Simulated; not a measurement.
**Run report: GdAlGe, single-point calculation**

- system: GdAlGe (6 atoms in the cell)
- method: DFT PBEsol, scalar-relativistic, plane waves, PAW, spin-polarised

The structure derives from a Materials Project entry. Figures and captions count atoms from 1; the log counts them from 0 in places.

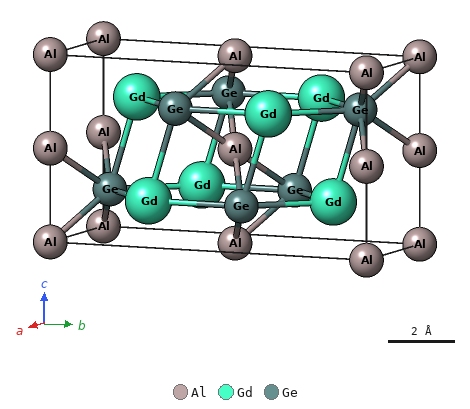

**Figure 1.** The structure (ball-and-stick view of the cell 2 times as large as that of the calculation, set on its symmetry axes, seen slightly off an axis). An atom can appear more than once, as a periodic image.

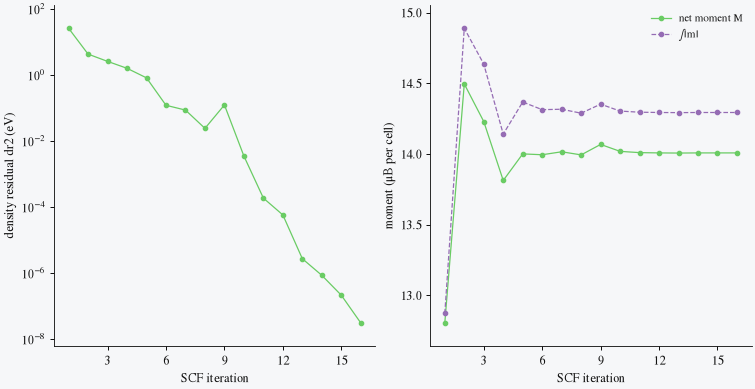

**Figure 2.** Convergence of the self-consistent field: density residual dr2 and magnetic moment against the SCF iteration. The residual comes down, with one marked jump up, by a factor of about 5, at step 9. The net moment goes from 12.8 to 14.0 μB per cell.

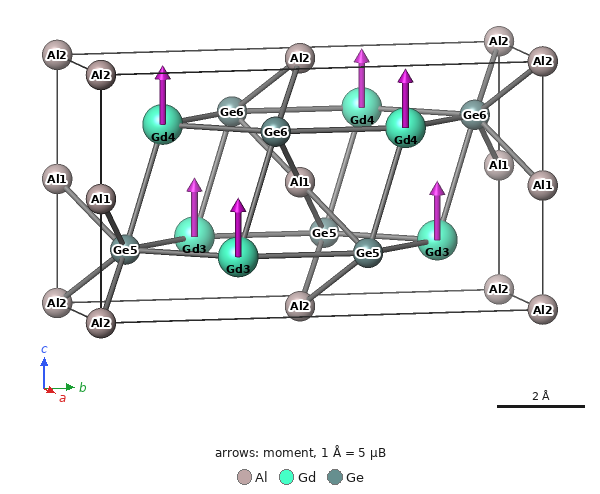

**Figure 3.** Magnetic moments of the sites as pink arrows (ball-and-stick view of the cell 2 times as large as that of the calculation, set on its symmetry axes, seen slightly off an axis; atoms are numbered from 1 in the order of the input); small moments hardly show. The run is collinear, so the axis drawn is arbitrary. Site moments: Gd3, Gd4 (6.95 μB). They are counted near the atoms and needn't add up to the moment of the cell.

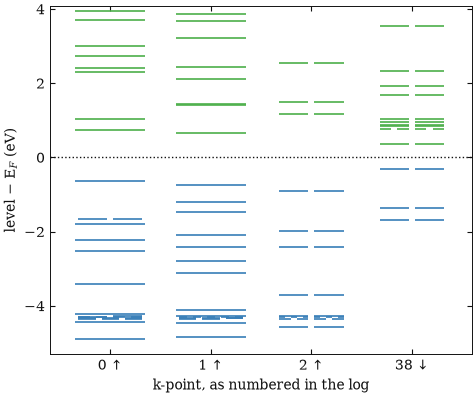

**Figure 4.** Kohn–Sham levels near the Fermi level (dotted) at the few k-points that the log prints; levels within 0.02 eV of each other stand side by side. The system is metallic on the full mesh.

The input that produced these results follows, with the program's output.

## The input
```yaml
crystal:
  lattice:
    - [2.03144212, -5.30454425, 0.0]
    - [2.03144212, 5.30454425, 0.0]
    - [0.0, 0.0, 5.80891258]
  atoms:
    - { symbol: Al, position: [0.0, 0.0, 0.5] }
    - { symbol: Al, position: [0.0, 0.0, 0.0] }
    - { symbol: Gd, position: [0.68931233, 0.31068767, 0.25], spin: 7.0 }
    - { symbol: Gd, position: [0.31068767, 0.68931233, 0.75], spin: 7.0 }
    - { symbol: Ge, position: [0.39558462, 0.60441538, 0.25] }
    - { symbol: Ge, position: [0.60441538, 0.39558462, 0.75] }
basis:
  ecutwfc: 420
kpoints:
  mp_grid: { grid: [6, 6, 4] }
hamiltonian:
  xc: pbesol
scf:
  occupations: { method: gaussian, width: 0.1 }
  lower_state_search: "off"
output:
  forces: true
  stress: true
  eigenvalues: true
  populations: true
  hubbard: { sites: [{ species: Gd, l: f }] }
magnetization:
  spin_polarized: true
```

Launched with:
```bash
dft run input.yaml --threads 8 --pin off --max-ram 14336MiB --backend cpu --events-out ev --progress --plain --runs-dir out
```

## Log
```
Gd: projections on atomic orbitals take those of the free atom [Kr 4d10] 4f7 5s2 5p6 5d1 6s2, of charge +0.00 (hamiltonian.pseudopotentials.projection_atoms); the dataset's partial waves leave at most 2.5e-4 of an orbital's norm unspanned inside its sphere
Engine: dft, x86_64-unknown-linux-gnu
Pseudopotentials: kind: paw
Pseudopotential: Al, paw, valence charge 3, recommended cutoff 420 eV (normal), Al.paw
Pseudopotential: Gd, paw, valence charge 18, recommended cutoff 420 eV (normal), Gd.paw
Pseudopotential: Ge, paw, valence charge 14, recommended cutoff 420 eV (normal), Ge.paw
Functional definition: PBEsol
  exchange = pbesol_x
  correlation = pbesol_c
Crystal: 6 atoms, lattice volume = 125.192 Å³
Basis set: ecut = 420 eV, 2477 PW (Γ), exchange–correlation on 80×80×80 points (8 copies of the dense FFT grid, shifted against one another)
Bands: 51, of which v1, the nominal top of the filled ones, is band 35 counted from 1 (34 counted from 0)
Symmetry: 8 space group operations
Space group: Cmcm (ITA 63), of the structure as read, at distance tolerance 5.0e-5 Å
Magnetic group: BNS 63.457 (UNI 555), of the structure as read, at distance tolerance 5.0e-5 Å
k-points: 39 of 144
Non-local potential: Al, projectors of the file, l = 0: 2, l = 1: 2, l = 2: 1
Non-local potential: Gd, projectors of the file, l = 0: 3, l = 1: 2, l = 2: 2, l = 3: 3
Non-local potential: Ge, projectors of the file, l = 0: 2, l = 1: 2, l = 2: 3, l = 3: 1
PAW form: soft (Blöchl's): semilocal exchange-correlation on the pseudo side does not see the compensation charge
PAW frozen core: Al, regenerated for the run's functional, and the local potential with it (the file was generated under x = pbe(κ = 0.804, μ = 0.2195149727645171), c = pbe(β = 0.06672455060314922))
PAW frozen core: Gd, regenerated for the run's functional, and the local potential with it (the file was generated under x = pbe(κ = 0.804, μ = 0.2195149727645171), c = pbe(β = 0.06672455060314922))
PAW frozen core: Ge, regenerated for the run's functional, and the local potential with it (the file was generated under x = pbe(κ = 0.804, μ = 0.2195149727645171), c = pbe(β = 0.06672455060314922))
PAW one-centre angular grid: Al, 110 points (default); XC on 64 Gauss nodes
PAW one-centre angular grid: Gd, 590 points (default); XC on 64 Gauss nodes
PAW one-centre angular grid: Ge, 590 points (default); XC on 64 Gauss nodes
Initial density: superposition of atomic densities (chi_scale 0.1, normalization cell, long waves kept (reshape's long-wave potential 0.00 eV rms))
Starting moments: Σ|m| = 14 μB on 2 of 6 sites
Initial wavefunctions: pseudopotential atomic-orbital guess
Functional: x = pbesol(κ = 0.804, μ = 0.12345679012345678), c = pbesol(β = 0.046)
SCF iter   1: F=—  HF=-28012.776843 eV  |F-HF|=—  |Δ(HF+E_count)|=         —  Δρ=1.79e-1 (↑1.79e-1 ↓9.93e-2)  dr2=2.63e1  dr2_m=2.03e1  M=12.804 μB ∫|m|=12.871 μB  β_m=0.18  ethr=3.10e-3  ⟨swp⟩=6.6  Hψ=15003  notcnv=0  defer=1
Mixer restart at iter 1: flushing history
preconditioner: auto → Kerker (q_TF=auto, 2.476 Å⁻¹)  [metal: Δε(μ)=0.007 eV  Ē_g=13.461 eV  σ=0.100 eV  W_gap=0.04  n_scr=32 (ndim 8)  ℏωp=27.0 eV  f_vac=0.000  D(μ)=27.60/eV (n_scr^D=516)]
spin=Collinear: Kerker preconditioning applied to the charge; magnetization (m = ρ↑ − ρ↓) channel mixes plain (no charge-response kernel on spin).
SCF iter   2: F=—  HF=-28013.661047 eV  |F-HF|=—  |Δ(HF+E_count)|=   8.84e-1  Δρ=1.93e-1 (↑1.36e-1 ↓1.93e-1)  dr2=4.33e0  dr2_m=3.06e1  M=14.495 μB ∫|m|=14.889 μB  β_m=0.39  ethr=3.10e-3  ⟨swp⟩=3.7  Hψ=8627  notcnv=0  defer=304
Mixer restart at iter 2: flushing history
SCF iter   3: F=—  HF=-28012.211374 eV  |F-HF|=—  |Δ(HF+E_count)|=    1.45e0  Δρ=1.23e-1 (↑8.62e-2 ↓1.23e-1)  dr2=2.61e0  dr2_m=1.23e1  M=14.229 μB ∫|m|=14.636 μB  β_m=0.84  ethr=3.10e-3  ⟨swp⟩=2.5  Hψ=8349  notcnv=0  defer=322
Mixer restart at iter 3: flushing history
SCF iter   4: F=—  HF=-28010.184162 eV  |F-HF|=—  |Δ(HF+E_count)|=    2.03e0  Δρ=2.32e-2 (↑1.81e-2 ↓2.32e-2)  dr2=1.61e0  dr2_m=3.20e-1  M=13.812 μB ∫|m|=14.140 μB  β_m=0.30  ethr=3.10e-3  ⟨swp⟩=2.5  Hψ=7632  notcnv=0  defer=326
SCF iter   5: F=—  HF=-28013.295962 eV  |F-HF|=—  |Δ(HF+E_count)|=    3.11e0  Δρ=2.86e-2 (↑1.22e-2 ↓2.86e-2)  dr2=8.26e-1  dr2_m=3.76e-1  M=14.000 μB ∫|m|=14.367 μB  β_m=1.00  ethr=2.30e-3  ⟨swp⟩=2.1  Hψ=5412  notcnv=0  defer=312
SCF iter   6: F=—  HF=-28014.185936 eV  |F-HF|=—  |Δ(HF+E_count)|=   8.90e-1  Δρ=7.18e-3 (↑2.66e-3 ↓7.18e-3)  dr2=1.22e-1  dr2_m=1.01e-2  M=13.994 μB ∫|m|=14.313 μB  β_m=1.00  ethr=1.18e-3  ⟨swp⟩=3.2  Hψ=6994  notcnv=0  defer=338
SCF iter   7: F=—  HF=-28015.157121 eV  |F-HF|=—  |Δ(HF+E_count)|=   9.71e-1  Δρ=3.83e-3 (↑2.64e-3 ↓3.83e-3)  dr2=8.73e-2  dr2_m=5.72e-4  M=14.015 μB ∫|m|=14.316 μB  β_m=0.30  ethr=1.74e-4  ⟨swp⟩=2.0  Hψ=6502  notcnv=0  defer=354
Mixer restart at iter 7: flushing history
spin-set hold released at iteration 7 (site moments contracting): the magnetisation degrees of freedom join the quasi-Newton model from the next iteration; the mixer history was flushed
SCF iter   8: F=—  HF=-28015.705982 eV  |F-HF|=—  |Δ(HF+E_count)|=   5.49e-1  Δρ=1.56e-3 (↑1.52e-3 ↓1.56e-3)  dr2=2.44e-2  dr2_m=1.03e-4  M=13.993 μB ∫|m|=14.288 μB  β_m=0.65  ethr=1.25e-4  ⟨swp⟩=2.0  Hψ=4944  notcnv=0  defer=354
SCF iter   9: F=—  HF=-28016.304869 eV  |F-HF|=—  |Δ(HF+E_count)|=   5.99e-1  Δρ=6.00e-3 (↑4.06e-3 ↓6.00e-3)  dr2=1.25e-1  dr2_m=1.90e-3  M=14.067 μB ∫|m|=14.352 μB  β_m=0.49  ethr=3.48e-5  ⟨swp⟩=2.7  Hψ=8337  notcnv=0  defer=358
SCF iter  10: F=—  HF=-28016.253804 eV  |F-HF|=—  |Δ(HF+E_count)|=   5.11e-2  Δρ=9.61e-4 (↑5.69e-4 ↓9.61e-4)  dr2=3.53e-3  dr2_m=1.44e-4  M=14.018 μB ∫|m|=14.303 μB  β_m=0.74  ethr=3.48e-5  ⟨swp⟩=2.6  Hψ=7718  notcnv=0  defer=368
SCF iter  11: F=—  HF=-28016.253005 eV  |F-HF|=—  |Δ(HF+E_count)|=   7.99e-4  Δρ=2.94e-4 (↑2.14e-4 ↓2.94e-4)  dr2=1.88e-4  dr2_m=4.13e-5  M=14.009 μB ∫|m|=14.295 μB  β_m=0.83  ethr=5.04e-6  ⟨swp⟩=1.8  Hψ=4989  notcnv=0  defer=363
SCF iter  12: F=—  HF=-28016.253065 eV  |F-HF|=—  |Δ(HF+E_count)|=   6.03e-5  Δρ=2.02e-4 (↑6.46e-5 ↓2.02e-4)  dr2=5.81e-5  dr2_m=1.07e-5  M=14.007 μB ∫|m|=14.293 μB  β_m=0.92  ethr=2.68e-7  ⟨swp⟩=2.0  Hψ=6270  notcnv=0  defer=363
SCF iter  13: F=—  HF=-28016.253082 eV  |F-HF|=—  |Δ(HF+E_count)|=   1.63e-5  Δρ=2.09e-5 (↑2.09e-5 ↓2.04e-5)  dr2=2.74e-6  dr2_m=5.99e-9  M=14.006 μB ∫|m|=14.292 μB  β_m=0.95  ethr=8.30e-8  ⟨swp⟩=2.0  Hψ=6187  notcnv=0  defer=363
SCF iter  14: F=—  HF=-28016.253081 eV  |F-HF|=—  |Δ(HF+E_count)|=   2.95e-7  Δρ=2.34e-5 (↑8.02e-6 ↓2.34e-5)  dr2=8.61e-7  dr2_m=1.26e-7  M=14.007 μB ∫|m|=14.293 μB  β_m=0.88  ethr=3.91e-9  ⟨swp⟩=2.0  Hψ=6350  notcnv=0  defer=363
SCF iter  15: F=—  HF=-28016.253081 eV  |F-HF|=—  |Δ(HF+E_count)|=   2.69e-7  Δρ=1.00e-5 (↑3.70e-6 ↓1.00e-5)  dr2=2.15e-7  dr2_m=1.80e-8  M=14.007 μB ∫|m|=14.293 μB  β_m=0.87  ethr=1.23e-9  ⟨swp⟩=2.1  Hψ=5599  notcnv=0  defer=363
SCF iter  16: F=-28016.253081 eV  HF=-28016.253081 eV  |F-HF|=1.70e-8  |Δ(HF+E_count)|=   8.22e-8  Δρ=4.51e-6 (↑8.24e-7 ↓4.51e-6)  dr2=3.11e-8  dr2_m=5.28e-9  M=14.007 μB ∫|m|=14.293 μB  ethr=1.43e-10  ⟨swp⟩=12.2  Hψ=17994  notcnv=0
SCF 1 converged in 16 iterations: F = -28016.253081 eV  dr2 = 3.11e-8
  greatest PAW one-centre occupation: 0.998 electrons in one spin orbital (limit 2), on the Gd atom at site 3 (counted from 0), in its partial waves of l = 0
SCF converged after 16 iterations
Magnetization: 14.0068 μB (42.0034 up, 27.9966 down)
Absolute magnetization: 14.2913 μB (∫|ρ↑−ρ↓|, with the PAW one-centre terms)
Spin contamination: 0.0785 ħ² per cell (⟨S²⟩ above its minimum at these occupations)
Per-site moments (μB) at R_I (Å): [(-0.02611407727403916, 1.1268755740156238), (-0.026114077274038455, 1.1268755740156238), (6.952154617928347, 1.2316894178671776), (6.952154617928347, 1.2316894178671776), (-0.02567304719944216, 1.1268755740156238), (-0.02567304719944207, 1.1268755740156238)]
Free energy (F): -28016.253081 eV
Harris-Foulkes:  -28016.253081 eV  (|F-HF|=1.70e-8)
Internal energy: -28016.239850 eV  (E = F + TS)
E sigma→0 (E₀):  -28016.246466 eV
Entropy (-TS):   -0.013231 eV (-2.205 meV/atom)
Fermi energy:    11.719925 eV
--- Per-component energies (eV) ---
  E_band       = -225.316655
  E_kinetic    = 1077.984107
  E_local      = -9173.036254  (includes V_loc(G=0)·N_el)
  E_nonlocal   = 1444.272617
  E_hartree    = 3982.986706
  E_xc         = -694.334730
  E_vxc        = -695.721271  (∫ρ·V_xc dr)
  E_paw        = -17561.169522  (= ΣΔE_a)
  E_vpaw       = -844.779173  (= ΣTr[D̂ρ^β])
  E_aug_tail   = 0.000593  (compensation charges beyond the density's cutoff)
  E_ewald      = -7096.139860
  E_core_change = 3.196492  (= ΣΔE_core)
  E_smearing   = -0.013231  (= −TS)
  E_closure    = 0.000000  (closes the sum)
  Σ components = -28016.253081   (vs F -28016.253081, Δ=0.00e0)
--- Forces (eV/Å), atoms counted from 1 ---
  atom   1  Al     0.00000000    -0.00000000     0.00000000
  atom   2  Al     0.00000000    -0.00000000     0.00000000
  atom   3  Gd     0.00000000     0.01274436    -0.00000000
  atom   4  Gd     0.00000000    -0.01274436     0.00000000
  atom   5  Ge     0.00000000     0.05818912     0.00000000
  atom   6  Ge     0.00000000    -0.05818912    -0.00000000
  max |Σ_I F_I| component: 6.94e-18 eV/Å
--- Stress (GPa, compression-positive) ---
       -1.981930       0.000000       0.000000
        0.000000      -3.585021      -0.000000
        0.000000      -0.000000      -2.653033
  P = ⅓ Tr σ = -2.7400 GPa (-27.400 kbar)
--- Band table (eV; the first three rows and the last of 78) ---
  k-point 0 ↑: bands = ["-33.0781", "-33.0537", "-12.3246", "-12.3133", "-12.3081", "-12.3066", "-12.3063", "-12.3034", "-12.2758", "-12.2725", "-12.2657", "-12.2599", "-10.6824", "-10.5809", "-10.5708", "-10.4658", "-10.3949", "-10.3586", "1.0012", "3.0696", "6.8135", "7.2850", "7.3584", "7.3747", "7.3780", "7.3849", "7.3925", "7.3981", "7.4055", "7.4061", "7.4093", "7.4201", "7.4297", "7.4424", "7.5086", "8.3144", "9.1885", "9.4809", "9.9158", "10.0491", "10.0610", "11.0896", "12.4517", "12.7503", "14.0094", "14.1211", "14.4486", "14.7166", "15.4222", "15.6534", "15.9390"]
  k-point 1 ↑: bands = ["-33.0745", "-33.0573", "-12.3253", "-12.3172", "-12.3099", "-12.3083", "-12.3041", "-12.3025", "-12.2745", "-12.2702", "-12.2685", "-12.2595", "-10.6692", "-10.6010", "-10.5444", "-10.4499", "-10.4172", "-10.3741", "1.2674", "2.7211", "6.8788", "7.2558", "7.3641", "7.3654", "7.3796", "7.3865", "7.3888", "7.3995", "7.4129", "7.4146", "7.4189", "7.4233", "7.4289", "7.4497", "7.6148", "8.5962", "8.9247", "9.3018", "9.6366", "10.2482", "10.5089", "10.9687", "12.3763", "13.1246", "13.1708", "13.8445", "14.1466", "14.9403", "15.3936", "15.5777", "16.2333"]
  k-point 2 ↑: bands = ["-33.0659", "-33.0659", "-12.3236", "-12.3236", "-12.3102", "-12.3102", "-12.3024", "-12.3024", "-12.2720", "-12.2720", "-12.2638", "-12.2638", "-10.6391", "-10.6391", "-10.4783", "-10.4783", "-10.4117", "-10.4117", "1.9525", "1.9525", "7.1380", "7.1380", "7.3591", "7.3591", "7.3766", "7.3766", "7.4101", "7.4101", "7.4169", "7.4169", "7.4194", "7.4194", "7.4439", "7.4439", "8.0106", "8.0106", "9.2955", "9.2955", "9.7330", "9.7330", "10.8153", "10.8153", "12.8879", "12.8879", "13.2065", "13.2065", "14.2570", "14.2570", "15.8308", "15.8308", "16.3087"]
  k-point 38 ↓: bands = ["-30.0192", "-30.0192", "-12.3229", "-12.3229", "-12.3108", "-12.3108", "-12.3070", "-12.3070", "-12.2791", "-12.2791", "-12.2708", "-12.2708", "-8.5140", "-8.5140", "-8.2385", "-8.2385", "-8.1848", "-8.1848", "2.5083", "2.5083", "6.3978", "6.3978", "10.0452", "10.0452", "10.3525", "10.3525", "11.4163", "11.4163", "12.0839", "12.0839", "12.4781", "12.4781", "12.4886", "12.4886", "12.5542", "12.5542", "12.5881", "12.5881", "12.6824", "12.6824", "12.7550", "12.7550", "13.4117", "13.4117", "13.6427", "13.6427", "14.0522", "14.0522", "15.2728", "15.2728", "15.8565"]
--- Löwdin populations: 6 sites ---
  site symbol       q [e]    m [muB]
     0     Al      2.9299    -0.0490
     1     Al      2.9299    -0.0490
     2     Gd     17.7320     7.0981
     3     Gd     17.7320     7.0981
     4     Ge     14.2653    -0.0429
     5     Ge     14.2653    -0.0429
  spilling = 0.002080 (of n_electrons = 70.000000)
--- Occupation matrices: 2 shells (Löwdin-built; ε = 2.00e-2, provisional) ---
  Gd2 f_4F: site group C2v (mm2)
  Gd2 f_4F up     Tr n = 6.9914  λ = 0.998 0.999 0.999 0.999 0.999 0.999 0.999  [7× z3 0.14 A1(0.29)]
  Gd2 f_4F dn     Tr n = 0.1313  λ = 0.009 0.013 0.015 0.019 0.019 0.025 0.031  [7× z3 0.14 A1(0.29)]
  Gd3 f_4F: site group C2v (mm2)
  Gd3 f_4F up     Tr n = 6.9914  λ = 0.998 0.999 0.999 0.999 0.999 0.999 0.999  [7× z3 0.14 A1(0.29)]
  Gd3 f_4F dn     Tr n = 0.1313  λ = 0.009 0.013 0.015 0.019 0.019 0.025 0.031  [7× z3 0.14 A1(0.29)]
  Tr n, λ and their labels are of the run-group-symmetrised matrices; stabiliser: 8 of 16 elements of G0×{1,Θ} (closed), max defect 3.6e-15 at τ = 4.2e-3
```

## File populations.tsv
```
# site	symbol	l	j	q_up	q_dn
# orbitals = lowdin
# n_electrons = 70.000000
# spilling = 0.002080
# projection_atom_Gd: [Kr 4d10] 4f7 5s2 5p6 5d1 6s2
0	Al	0_3S	-	0.429425	0.450856
0	Al	1_3P	-	1.011028	1.038592
1	Al	0_3S	-	0.429425	0.450856
1	Al	1_3P	-	1.011028	1.038592
2	Gd	0_5S	-	0.975975	0.979126
2	Gd	0_6S	-	0.200390	0.185466
2	Gd	1_5P	-	2.986870	2.978778
2	Gd	2_5D	-	1.260447	1.042324
2	Gd	3_4F	-	6.991350	0.131280
3	Gd	0_5S	-	0.975975	0.979126
3	Gd	0_6S	-	0.200390	0.185466
3	Gd	1_5P	-	2.986870	2.978778
3	Gd	2_5D	-	1.260447	1.042324
3	Gd	3_4F	-	6.991350	0.131280
4	Ge	0_4S	-	0.652031	0.663866
4	Ge	1_4P	-	1.461514	1.492724
4	Ge	2_3D	-	4.997642	4.997526
5	Ge	0_4S	-	0.652031	0.663866
5	Ge	1_4P	-	1.461514	1.492724
5	Ge	2_3D	-	4.997642	4.997526
```

## Summary

```tsv
quantity	value
outcome	converged
space group (tolerance 0.01 Å)	Cmcm (63)
electrons treated	70
free energy	−28016.2531 eV
Fermi energy	11.720 eV
gap on the k-point mesh	none (metallic)
net moment of the cell	14.01 μB
integrated absolute moment	14.29 μB
pressure	−2.74 GPa
largest force (length of the vector)	0.058 eV/Å
hardware	8 threads of Intel Xeon @ 2.50GHz (Skylake/Cascade Lake), 32 GiB of memory available, shared host
wall time	8.6 s (CPU time 56 s)
peak memory	0.92 GiB
```

## Remarks

The electronic state found may not be the lowest one.
